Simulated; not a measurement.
# A wrong correction and its price: Sr_Al in AlBO₃

Sr on an Al site (Sr_Al) in AlBO₃ (R3̄c), in a supercell of 80 atoms, by HSE06. The same total energies are turned into formation energies twice: with the image charges screened by the host's static dielectric constant, and with the electronic dielectric constant.

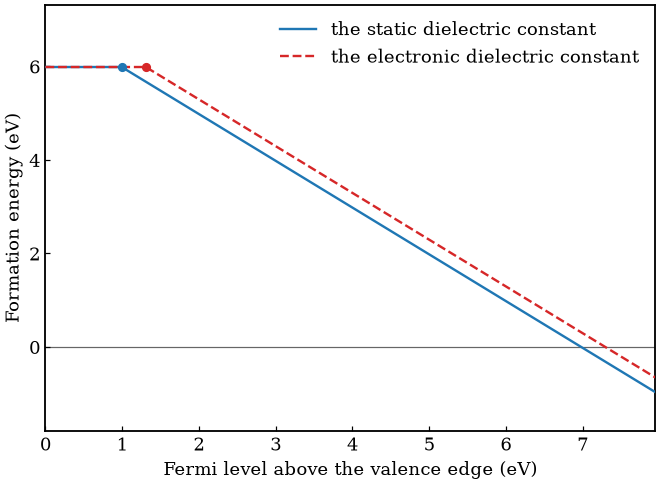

```
charge state  static dielectric constant (eV)  the electronic dielectric constant (eV)  difference (eV)
           0                             5.99                                     5.99             0.00
          −1                             6.98                                     7.29             0.31
```

The ions were relaxed, so their share of the screening is missing; the state −1 shifts up by 0.31 eV, while the neutral one stays. ε(0/−1) moves from 0.99 to 1.31 eV above the valence edge. Energies are for the Fermi level at the valence edge, with pure elements as references.

Values given without a source come from calculations.

Measured cost of this study's runs, whether or not they are used above, on shared hosts:

| run | level | formula | atoms | charge | k-mesh | cutoff | hardware | wall time |
| --- | --- | --- | --- | --- | --- | --- | --- | --- |
| relaxation of atoms, from a saved state | HSE06 | SrAl15B16O48 | 80 | -1 | 1×1×1 | 420 eV | 1 × NVIDIA GB200 (shared by up to 2 runs) with 32 threads of Arm Neoverse V2 | 11 s |
| relaxation of atoms, from a saved state | HSE06, spin-polarised | SrAl15B16O48 | 80 | 0 | 1×1×1 | 420 eV | 1 × NVIDIA GB200 (shared by up to 2 runs) with 32 threads of Arm Neoverse V2 | 70 s |
| relaxation of atoms | HSE06 | AlBO3 | 10 | 0 | 2×2×2 | 420 eV | 1 × NVIDIA GB200 (shared by up to 2 runs) with 32 threads of Arm Neoverse V2 | 3.4 s |
| SCF, from a saved state | HSE06 | SrAl15B16O48 | 80 | -1 | 1×1×1 | 420 eV | 1 × NVIDIA GB200 (shared by up to 2 runs) with 32 threads of Arm Neoverse V2 | 4.6 s |
| SCF and fields at the nuclei, from a saved state | HSE06, spin-polarised | SrAl15B16O48 | 80 | 0 | 1×1×1 | 420 eV | 1 × NVIDIA GB200 (shared by up to 2 runs) with 32 threads of Arm Neoverse V2 | 9.7 s |
| SCF and bands | HSE06 | AlBO3 | 10 | 0 | 2×2×2 | 420 eV | 1 × NVIDIA GB200 (shared by up to 2 runs) with 32 threads of Arm Neoverse V2 | 19 s |
| place-levels (post-processing) | HSE06 | SrAl15B16O48 | 80 | 0 | – | – | 32 threads of Arm Neoverse V2 | 0.14 s |
| place-levels (post-processing) (altered settings) | HSE06 | SrAl15B16O48 | 80 | 0 | – | – | 32 threads of Arm Neoverse V2 | 0.12 s |

Each time is that of one step. Some steps read the files of earlier runs, which need not all be listed here.
